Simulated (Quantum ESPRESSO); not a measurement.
# Zr: a phonon dispersion with imaginary modes

Zr in the cubic space group Im3̄m, a = 3.482 Å. The phonons were computed with LDA in Quantum ESPRESSO from force constants that density-functional perturbation theory gave on 4 × 4 × 4 wavevectors (a plane-wave cutoff of 1048 eV and 16 × 16 × 16 k-points), at the computed lattice constants.

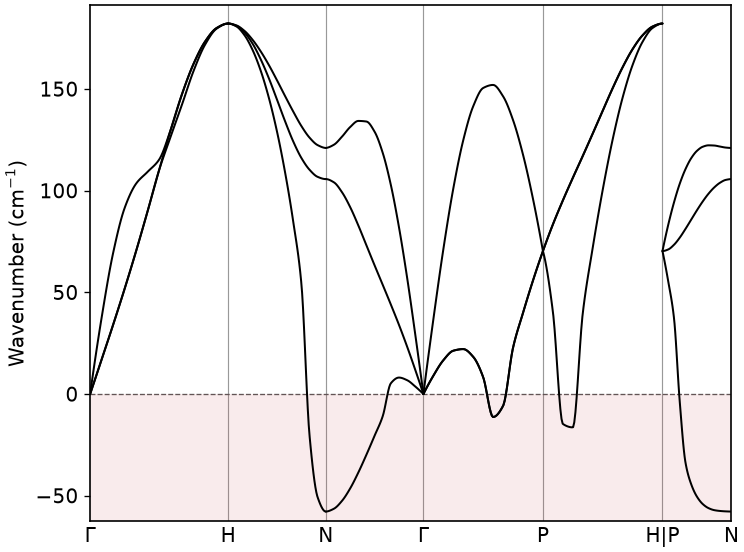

What lies below zero in the plot are imaginary frequencies. Two branches dip below zero; the softest mode has 57.8i cm⁻¹, at N. In the harmonic approximation the energy therefore falls when the atoms are displaced along that mode, so this structure of Zr isn't a minimum of the energy with LDA. Interpolated over the whole Brillouin zone, roughly 12 % of the modes are imaginary. Vibrations at finite temperature, which this calculation leaves out, can still hold such a structure together.

Zr normally takes another structure (P6₃/mmc).

Measured cost of this study's runs, whether or not they are used above (LDA, Zr, 1 atom, k-mesh 16×16×16, cutoff 77 Ry), on shared hosts:

| program | run | q-mesh | hardware | wall time |
| --- | --- | --- | --- | --- |
| Quantum ESPRESSO's pw.x | SCF | – | 4 MPI ranks of Arm Neoverse V1 | 6.4 s |
| Quantum ESPRESSO's ph.x | phonons by linear response | 4×4×4 | 4 MPI ranks of Arm Neoverse V1 | 37 min |
| Quantum ESPRESSO's matdyn.x | phonon dispersion | 4×4×4 | 1 thread of Arm Neoverse V1 | 0.46 s |

Each time is that of one step. Some steps read the files of earlier runs, which need not all be listed here.

[This study's Quantum ESPRESSO runs used version 7.5.]
